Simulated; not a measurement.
## Where V_S puts its levels in the gap of MgS (F-43m)

Wanted: the transition levels of a vacancy in MgS (F-43m), from a cell of 32 host atoms with 1 S taken out.

Main program and level: unnamed code; place-levels on r2SCANh runs: charge-transition levels and formation energies with image-charge correction and potential alignment at the atomic sites.

In doubt: a hybrid run on one k-point (in some of the runs), which bears on gaps, levels and energies.

**1. Set-up**

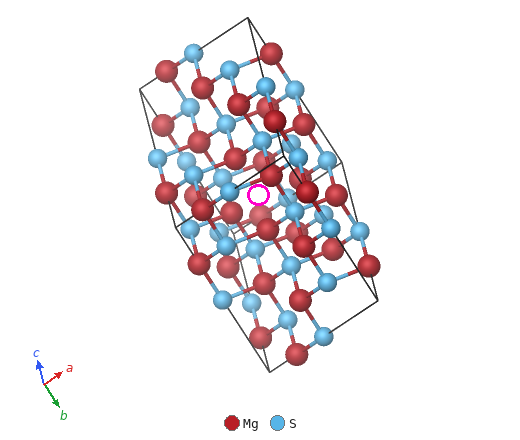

Start, viewed from a free direction; magnesium red, sulfur blue. A ring marks the centre wherever it is empty. Some periodic images of atoms are drawn too.

The cell holds 31 atoms: 16 Mg and 15 S. Its edges and angles: a = 9.807 Å, b = 9.807 Å, c = 9.807 Å, α = 109.5°, β = 109.5°, γ = 109.5°. It derives from MgS (space group F-43m). Nearest the centre at fractional (0.500, 0.500, 0.250): Mg7 at 2.45 Å, Mg16 at 2.45 Å, Mg11 at 2.45 Å, Mg10 at 2.45 Å, S29 at 4.00 Å, S28 at 4.00 Å, S30 at 4.00 Å, S31 at 4.00 Å.

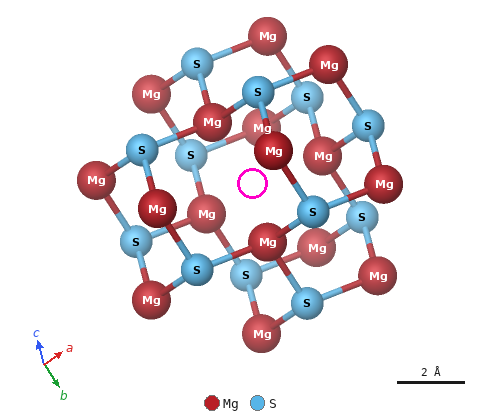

The atoms within 5 Å of the centre. A ring marks the centre wherever it is empty.

Known beforehand: the electronic dielectric constant, 4.14, and the static one, 6.69, from a response run on this crystal (DFPT, PBEsol) at that run's own cell.

The cell's shortest repeat is 9.8 Å.

**2. The runs of each charge state**

A transition level is the Fermi level at which two charge states cost the same, so each charge needs its own total energy.

The cell holds 1 electron fewer than the neutral one, with a uniform background that keeps it neutral on the whole. The electron count is odd, so at least one spin is unpaired; this run locks the moment at 1 μB.

One state's input; the others differ in charge, spin, start and seed, and in occupations where the table says so.

qp1_M1.ideal/input.yaml reads:

```yaml
crystal:
  lattice:
    - [-5.66195327, 5.66195327, -5.66195327]
    - [5.66195327, 5.66195327, 5.66195327]
    - [5.66195327, -5.66195327, -5.66195327]
  atoms:
    - { symbol: Mg, position: [0.0, 0.0, 0.0] }
    - { symbol: Mg, position: [0.0, 0.25, 0.75] }
    - { symbol: Mg, position: [0.0, 0.5, 0.5] }
    - { symbol: Mg, position: [0.0, 0.75, 0.25] }
    - { symbol: Mg, position: [0.25, 0.0, 0.75] }
    - { symbol: Mg, position: [0.25, 0.25, 0.5] }
    - { symbol: Mg, position: [0.25, 0.5, 0.25] }
    - { symbol: Mg, position: [0.25, 0.75, 0.0] }
    - { symbol: Mg, position: [0.5, 0.0, 0.5] }
    - { symbol: Mg, position: [0.5, 0.25, 0.25] }
    - { symbol: Mg, position: [0.5, 0.5, 0.0] }
    - { symbol: Mg, position: [0.5, 0.75, 0.75] }
    - { symbol: Mg, position: [0.75, 0.0, 0.25] }
    - { symbol: Mg, position: [0.75, 0.25, 0.0] }
    - { symbol: Mg, position: [0.75, 0.5, 0.75] }
    - { symbol: Mg, position: [0.75, 0.75, 0.5] }
    - { symbol: S, position: [0.0, 0.0, 0.25] }
    - { symbol: S, position: [0.0, 0.25, 0.0] }
    - { symbol: S, position: [0.0, 0.5, 0.75] }
    - { symbol: S, position: [0.0, 0.75, 0.5] }
    - { symbol: S, position: [0.25, 0.0, 0.0] }
    - { symbol: S, position: [0.25, 0.25, 0.75] }
    - { symbol: S, position: [0.25, 0.5, 0.5] }
    - { symbol: S, position: [0.25, 0.75, 0.25] }
    - { symbol: S, position: [0.5, 0.0, 0.75] }
    - { symbol: S, position: [0.5, 0.25, 0.5] }
    - { symbol: S, position: [0.5, 0.5, 0.25] }
    - { symbol: S, position: [0.5, 0.75, 0.0] }
    - { symbol: S, position: [0.75, 0.0, 0.5] }
    - { symbol: S, position: [0.75, 0.25, 0.25] }
    - { symbol: S, position: [0.75, 0.5, 0.0] }
    - { symbol: S, position: [0.75, 0.75, 0.75] }
  supercell: [1, 1, 1]
  defects: [{ vacancy: 26 }]
total_charge: 1
basis:
  ecutwfc: 500
  xc_grid: 2
hamiltonian:
  xc: r2scan
kpoints:
  mp_grid: { grid: [1, 1, 1] }
magnetization:
  spin_polarized: true
  initial_magnetization: 1
  spin_locking: { lock_magnetization: hard }
scf:
  occupations: { method: fermi_dirac, width: 0.01 }
  max_iter: 100
output:
  forces: true
  charged_corrections:
    epsilon: 4.14
    static_epsilon: 6.69
    defect_position: [0.5, 0.5, 0.25]
  eigenvalues: true
checkpoint:
  write: "../qp1_M1.ideal.run"
  compress: false
  write_wavefunctions: false
  write_every: 100000
```

The run is started by

```bash
$ dft run input.yaml --threads 4 --pin off --max-ram 9420MiB --backend cpu --events-out ev --progress --plain --runs-dir out
```

Exact exchange opens the gap and lessens the self-interaction that spreads bound carriers; this run is a single point, since a relaxation would cost many times more.

The run of this state that the levels use, under r2SCANh:

qp1_M1.hyb/input.yaml reads:

```yaml
crystal:
  checkpoint: "../qp1_M1.relax.run"
  host: checkpoint
total_charge: 1
basis:
  ecutwfc: 500
  xc_grid: 2
hamiltonian:
  xc: r2scanh
kpoints:
  mp_grid: { grid: [1, 1, 1] }
magnetization:
  spin_polarized: true
  initial_magnetization: 1
  spin_locking: { lock_magnetization: hard }
scf:
  occupations: { method: fixed }
  max_iter: 100
output:
  forces: true
  charged_corrections:
    epsilon: 4.14
    static_epsilon: 6.69
    defect_position: [0.5, 0.5, 0.25]
  eigenvalues: true
  eigenstates: { localisation: true }
  populations: true
  efg: {}
  write_density: true
  write_potential: true
  volumetric_format: npy
checkpoint:
  read: "../qp1_M1.relax.run"
  write: "../qp1_M1.hyb.run"
  compress: false
  write_wavefunctions: false
  write_every: 100000
```

First single points under r2SCAN at the zone centre alone; times on 4 threads of Arm Neoverse V2, shared host:

```
charge  moment (μB)  occupations    outcome   time
     0            0  fermi-dirac  converged  3.8 s
    +1            1  fermi-dirac  converged   12 s
    +2            0  fermi-dirac  converged  4.1 s
```

Relaxations under r2SCAN at the zone centre alone; times on 4 threads of Arm Neoverse V2, shared host:

```
charge  moment (μB)  occupations    outcome  steps  largest displacement against the far atoms (Å)  time
     0            0        fixed  converged      4                                            0.18  17 s
    +1            1        fixed  converged      4                                            0.16  44 s
    +2            0        fixed  converged      5                                            0.57  21 s
```

Single points under r2SCANh at the zone centre alone; times on 4 threads of Arm Neoverse V2, shared host:

```
charge  moment (μB)  occupations    outcome  time
     0            0        fixed  converged  29 s
    +1            1        fixed  converged  73 s
    +2            0        fixed  converged  28 s
```

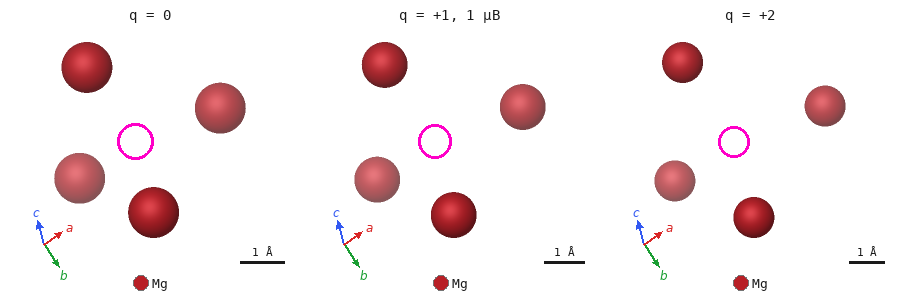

The structures near the centre after relaxation with r2SCAN, by charge. A ring marks the centre wherever it is empty. Bonds to atoms that aren't drawn are left out.

Distances (Å) from the ideal centre to the nearest atoms after relaxation with r2SCAN:

```
charge  moment (μB)       1.       2.       3.       4.      5.      6.
     0            0  Mg 2.27  Mg 2.27  Mg 2.28  Mg 2.28  S 3.95  S 3.95
    +1            1  Mg 2.61  Mg 2.61  Mg 2.62  Mg 2.62  S 3.99  S 3.99
    +2            0  Mg 3.01  Mg 3.01  Mg 3.02  Mg 3.02  S 4.02  S 4.02
```

**3. Placing the levels, r2SCAN, the zone centre alone**

levels.ideal.yaml reads:

```yaml
host:
  run: host.ideal.run
  levels_from: { run: edges.ideal.run }
states: [q0.ideal.run, qp1_M1.ideal.run, qp2.ideal.run]
chemical_potentials:
  S:
    energy: -905.805179
    dataset: "<sha256 of the dataset>"
```

The run is started by

```bash
$ dft place-levels levels.ideal.yaml -- --threads 4 --pin off --max-ram 9420MiB
```

Numbers of over 12 decimals in the logs are rounded to 6 here.

Log:

```text
(+2/+1) 0.286 eV beneath the valence edge (-0.932 eV without the band-filling correction), in the valence band; its two readings part by 0.011 eV
(+1/0) 1.526 eV above the valence edge, 2.615 eV under the conduction edge; its two readings part by 0.003 eV
formation energy of charge +2: +3.285 eV with the Fermi level at the valence edge
formation energy of charge +1: +2.999 eV with the Fermi level at the valence edge
formation energy of charge 0: +4.525 eV with the Fermi level at the valence edge
  edges by r2scan of host.levels_from (edges.ideal.run), its mesh sampled to repeats of 36.03 Å (the valence edge -0.028 eV and the conduction edge -0.015 eV from those of the host's own run), gap 4.141 eV; the host is sampled to repeats of 9.81 Å
[... the lines on each state left out ...]
```

The job ended after 0.08 s (4 threads of Arm Neoverse V2, shared host).

Under r2SCAN the gap is 4.14 eV, (+2/+1) -0.29 (outside the gap) (with band filling), (+1/0) 1.53 eV.

**4. A changed set-up**

In this try the input is made faulty on purpose, to show what that does.

A choice is tested by changing it alone.

levels.ideal.try.yaml is levels.ideal.yaml with these lines changed:

```diff
+defect_position:
+  qp1_M1.ideal.run: [0.8, 0.8, 0.55]
+  qp2.ideal.run: [0.8, 0.8, 0.55]
```

The run is started by

```bash
$ dft place-levels levels.ideal.try.yaml -- --threads 4 --pin off --max-ram 9420MiB
```

Log:

```text
[...]
(+1/0) 1.567 eV above the valence edge, 2.574 eV under the conduction edge
formation energy of charge +2: +3.244 eV with the Fermi level at the valence edge
formation energy of charge +1: +2.958 eV with the Fermi level at the valence edge
formation energy of charge 0: +4.525 eV with the Fermi level at the valence edge
[...]
[... the lines on each state left out ...]
```

Elapsed: 0.08 s, on 4 threads of Arm Neoverse V2, shared host.

The change: the charge placed away from the defect.

Levels in eV above the valence top; the changed ones are not the defect's:

```
           gap (eV)  (+2/+1)  (+1/0)
  changed      4.14    -0.29    1.57
as set up      4.14    -0.29    1.53
```

The largest shift is 0.04 eV, band-filling terms included.

**5. Levels against the band edges, r2SCAN, the zone centre alone**

levels.relax.yaml reads:

```yaml
host:
  run: host.relax.run
  levels_from: { run: edges.relax.run }
states: [q0.relax.run, qp1_M1.relax.run, qp2.relax.run]
chemical_potentials:
  S:
    energy: -905.805179
    dataset: "<sha256 of the dataset>"
```

The run is started by

```bash
$ dft place-levels levels.relax.yaml -- --threads 4 --pin off --max-ram 9420MiB
```

Log:

```text
(+2/+1) 1.617 eV above the valence edge, 2.524 eV under the conduction edge
(+1/0) 1.815 eV above the valence edge, 2.326 eV under the conduction edge
formation energy of charge +2: +0.921 eV with the Fermi level at the valence edge
formation energy of charge +1: +2.537 eV with the Fermi level at the valence edge
formation energy of charge 0: +4.353 eV with the Fermi level at the valence edge
  edges by r2scan of host.levels_from (edges.relax.run), its mesh sampled to repeats of 36.03 Å (the valence edge -0.028 eV and the conduction edge -0.015 eV from those of the host's own run), gap 4.141 eV; the host is sampled to repeats of 9.81 Å
[... the lines on each state left out ...]
```

The job ended after 0.09 s (4 threads).

Under r2SCAN the gap is 4.14 eV, (+2/+1) 1.62, (+1/0) 1.82 eV.

**6. Another choice**

The levels are placed again with one choice changed, to see how much they rest on it.

levels.relax.try.yaml is levels.relax.yaml with these lines changed:

```diff
+epsilon: 1.0001
+static_epsilon: 1.0001
```

The run is started by

```bash
$ dft place-levels levels.relax.try.yaml -- --threads 4 --pin off --max-ram 9420MiB
```

Log:

```text
[...]
(+1/0) 0.576 eV above the valence edge, 3.565 eV under the conduction edge
formation energy of charge +2: +4.725 eV with the Fermi level at the valence edge
formation energy of charge +1: +3.777 eV with the Fermi level at the valence edge
formation energy of charge 0: +4.353 eV with the Fermi level at the valence edge
[...]
[... the lines on each state left out ...]
```

The job ended after 0.09 s (4 threads of Arm Neoverse V2, shared host).

The change: no screening of the image charge.

Levels in eV above the valence top; the changed ones are not the defect's:

```
           gap (eV)  (+2/+1)  (+1/0)
  changed      4.14    -0.95    0.58
as set up      4.14     1.62    1.82
```

The largest shift is 2.56 eV, band-filling terms included.

**7. place-levels, r2SCAN, one point at (¼, ¼, ¼)**

The energy is taken again at one point at (¼, ¼, ¼), on the same structure.

qp1_M1.quarter/input.yaml, as its differences from qp1_M1.hyb/input.yaml of step 2:

```diff
@@ -8,5 +8,5 @@
 hamiltonian:
-  xc: r2scanh
+  xc: r2scan
 kpoints:
-  mp_grid: { grid: [1, 1, 1] }
+  mp_grid: { grid: [1, 1, 1], shift: [0.25, 0.25, 0.25] }
 magnetization:
@@ -33,3 +33,3 @@
   read: "../qp1_M1.relax.run"
-  write: "../qp1_M1.hyb.run"
+  write: "../qp1_M1.quarter.run"
   compress: false
```

Elapsed: 35 s, on 4 threads; peak memory 2 GiB.

levels.quarter.yaml reads:

```yaml
host:
  run: host.quarter.run
  levels_from: { run: edges.quarter.run }
states: [q0.quarter.run, qp1_M1.quarter.run, qp2.quarter.run]
geometry_from:
  q0.quarter.run: q0.relax.run
  qp1_M1.quarter.run: qp1_M1.relax.run
  qp2.quarter.run: qp2.relax.run
chemical_potentials:
  S:
    energy: -905.805179
    dataset: "<sha256 of the dataset>"
```

The run is started by

```bash
$ dft place-levels levels.quarter.yaml -- --threads 4 --pin off --max-ram 9420MiB
```

Log:

```text
(+2/+1) 1.787 eV above the valence edge, 2.355 eV under the conduction edge
(+1/0) 2.033 eV above the valence edge, 2.108 eV under the conduction edge
formation energy of charge +2: +0.937 eV with the Fermi level at the valence edge
formation energy of charge +1: +2.723 eV with the Fermi level at the valence edge
formation energy of charge 0: +4.756 eV with the Fermi level at the valence edge
  edges by r2scan of host.levels_from (edges.quarter.run), its mesh sampled to repeats of 36.03 Å (the valence edge +0.165 eV and the conduction edge -1.512 eV from those of the host's own run), gap 4.141 eV; the host is sampled to repeats of 16.01 Å
[... the lines on each state left out ...]
```

It took 0.13 s on 4 threads.

Under r2SCAN the gap is 4.14 eV, (+2/+1) 1.79, (+1/0) 2.03 eV.

**8. place-levels, r2SCAN, a 2×2×2 shifted mesh**

The energy is taken again at a 2×2×2 shifted mesh, on the same structure.

qp1_M1.mesh/input.yaml reads:

```yaml
crystal:
  checkpoint: "../qp1_M1.relax.run"
  host: checkpoint
total_charge: 1
basis:
  ecutwfc: 500
  xc_grid: 2
hamiltonian:
  xc: r2scan
kpoints:
  mp_grid: { grid: [2, 2, 2], shift: [0.5, 0.5, 0.5] }
magnetization:
  spin_polarized: true
  initial_magnetization: 1
  spin_locking: { lock_magnetization: hard }
scf:
  occupations: { method: fixed }
  max_iter: 100
output:
  forces: true
  charged_corrections:
    epsilon: 4.14
    static_epsilon: 6.69
    defect_position: [0.5, 0.5, 0.25]
  eigenvalues: true
checkpoint:
  read: "../qp1_M1.relax.run"
  write: "../qp1_M1.mesh.run"
  compress: false
  write_wavefunctions: false
  write_every: 100000
```

Wall time 83 s (4 threads); peak memory 3.3 GiB; 5.5 min of CPU time.

levels.mesh.yaml reads:

```yaml
host:
  run: host.mesh.run
  levels_from: { run: edges.mesh.run }
states: [q0.mesh.run, qp1_M1.mesh.run, qp2.mesh.run]
geometry_from:
  q0.mesh.run: q0.relax.run
  qp1_M1.mesh.run: qp1_M1.relax.run
  qp2.mesh.run: qp2.relax.run
chemical_potentials:
  S:
    energy: -905.805179
    dataset: "<sha256 of the dataset>"
```

The run is started by

```bash
$ dft place-levels levels.mesh.yaml -- --threads 4 --pin off --max-ram 9420MiB
```

Log:

```text
(+2/+1) 1.810 eV above the valence edge, 2.332 eV under the conduction edge
(+1/0) 2.032 eV above the valence edge, 2.109 eV under the conduction edge
formation energy of charge +2: +0.989 eV with the Fermi level at the valence edge
formation energy of charge +1: +2.798 eV with the Fermi level at the valence edge
formation energy of charge 0: +4.830 eV with the Fermi level at the valence edge
  edges by r2scan of host.levels_from (edges.mesh.run), its mesh sampled to repeats of 36.03 Å (the valence edge +0.174 eV and the conduction edge -0.653 eV from those of the host's own run), gap 4.141 eV; the host is sampled to repeats of 22.65 Å
[... the lines on each state left out ...]
```

Wall time 0.13 s (4 threads).

Under r2SCAN the gap is 4.14 eV, (+2/+1) 1.81, (+1/0) 2.03 eV; the stage before (r2SCAN, at other k-points) gave a gap of 4.14 eV and levels within 0.02 eV of these.

**9. Placing the levels, r2SCAN, a 2×2×2 Γ-centred mesh**

The energy is taken again at a 2×2×2 Γ-centred mesh, on the same structure.

qp1_M1.mesh0/input.yaml, as its differences from qp1_M1.mesh/input.yaml of step 8:

```diff
@@ -10,3 +10,3 @@
 kpoints:
-  mp_grid: { grid: [2, 2, 2], shift: [0.5, 0.5, 0.5] }
+  mp_grid: { grid: [2, 2, 2] }
 magnetization:
@@ -27,3 +27,3 @@
   read: "../qp1_M1.relax.run"
-  write: "../qp1_M1.mesh.run"
+  write: "../qp1_M1.mesh0.run"
   compress: false
```

The job ended after 73 s (4 threads; peak memory 4 GiB).

levels.mesh0.yaml reads:

```yaml
host:
  run: host.mesh0.run
  levels_from: { run: edges.mesh0.run }
states: [q0.mesh0.run, qp1_M1.mesh0.run, qp2.mesh0.run]
geometry_from:
  q0.mesh0.run: q0.relax.run
  qp1_M1.mesh0.run: qp1_M1.relax.run
  qp2.mesh0.run: qp2.relax.run
chemical_potentials:
  S:
    energy: -905.805179
    dataset: "<sha256 of the dataset>"
```

The run is started by

```bash
$ dft place-levels levels.mesh0.yaml -- --threads 4 --pin off --max-ram 9420MiB
```

Log:

```text
(+2/+1) 1.805 eV above the valence edge, 2.336 eV under the conduction edge
(+1/0) 2.028 eV above the valence edge, 2.113 eV under the conduction edge
formation energy of charge +2: +0.990 eV with the Fermi level at the valence edge
formation energy of charge +1: +2.795 eV with the Fermi level at the valence edge
formation energy of charge 0: +4.823 eV with the Fermi level at the valence edge
[...]
[... the lines on each state left out ...]
```

Elapsed: 0.13 s, on 4 threads.

Under r2SCAN the gap is 4.14 eV, (+2/+1) 1.80, (+1/0) 2.03 eV; the stage before (r2SCAN, at other k-points) gave a gap of 4.14 eV and levels within 0.00 eV of these.

**10. Placing the levels, r2SCAN, a 3×3×3 Γ-centred mesh**

The energy is taken again at a 3×3×3 Γ-centred mesh, on the same structure.

qp1_M1.mesh3/input.yaml, as its differences from qp1_M1.mesh0/input.yaml of step 9:

```diff
@@ -10,3 +10,3 @@
 kpoints:
-  mp_grid: { grid: [2, 2, 2] }
+  mp_grid: { grid: [3, 3, 3] }
 magnetization:
@@ -27,3 +27,3 @@
   read: "../qp1_M1.relax.run"
-  write: "../qp1_M1.mesh0.run"
+  write: "../qp1_M1.mesh3.run"
   compress: false
```

Run time: 4.5 min. Hardware: 4 threads; peak memory 4.8 GiB.

levels.mesh3.yaml reads:

```yaml
host:
  run: host.mesh3.run
  levels_from: { run: edges.mesh3.run }
states: [q0.mesh3.run, qp1_M1.mesh3.run, qp2.mesh3.run]
geometry_from:
  q0.mesh3.run: q0.relax.run
  qp1_M1.mesh3.run: qp1_M1.relax.run
  qp2.mesh3.run: qp2.relax.run
chemical_potentials:
  S:
    energy: -905.805179
    dataset: "<sha256 of the dataset>"
```

The run is started by

```bash
$ dft place-levels levels.mesh3.yaml -- --threads 4 --pin off --max-ram 9420MiB
```

Log:

```text
(+2/+1) 1.807 eV above the valence edge, 2.334 eV under the conduction edge
(+1/0) 2.030 eV above the valence edge, 2.111 eV under the conduction edge
formation energy of charge +2: +0.989 eV with the Fermi level at the valence edge
formation energy of charge +1: +2.796 eV with the Fermi level at the valence edge
formation energy of charge 0: +4.826 eV with the Fermi level at the valence edge
[...]
[... the lines on each state left out ...]
```

Wall time 0.14 s (4 threads).

Under r2SCAN the gap is 4.14 eV, (+2/+1) 1.81, (+1/0) 2.03 eV; the stage before (r2SCAN, at other k-points) gave a gap of 4.14 eV and levels within 0.00 eV of these.

(Part 1 of 2 ends here.)

[Logs are printed without paths, hosts, clocks, repeated set-up lines and the standing remarks that a program may print on its own settings, such as how far it seeks lower states.]

[Hosts, paths, dates, database ids (printed as entryN), source tags and the programs' standing remarks are cut or masked in the printed files.]

[Where a table of states has a column of steps, it counts the stored structures, which are thinned; the runs took as many ionic steps or more.]

[A defect's name tells the site on which it was built; relaxed atoms can leave that site.]

[For some hosts the program warned that the k-mesh of the response run may be too coarse for force constants and the static dielectric constant; such warnings are not shown here.]
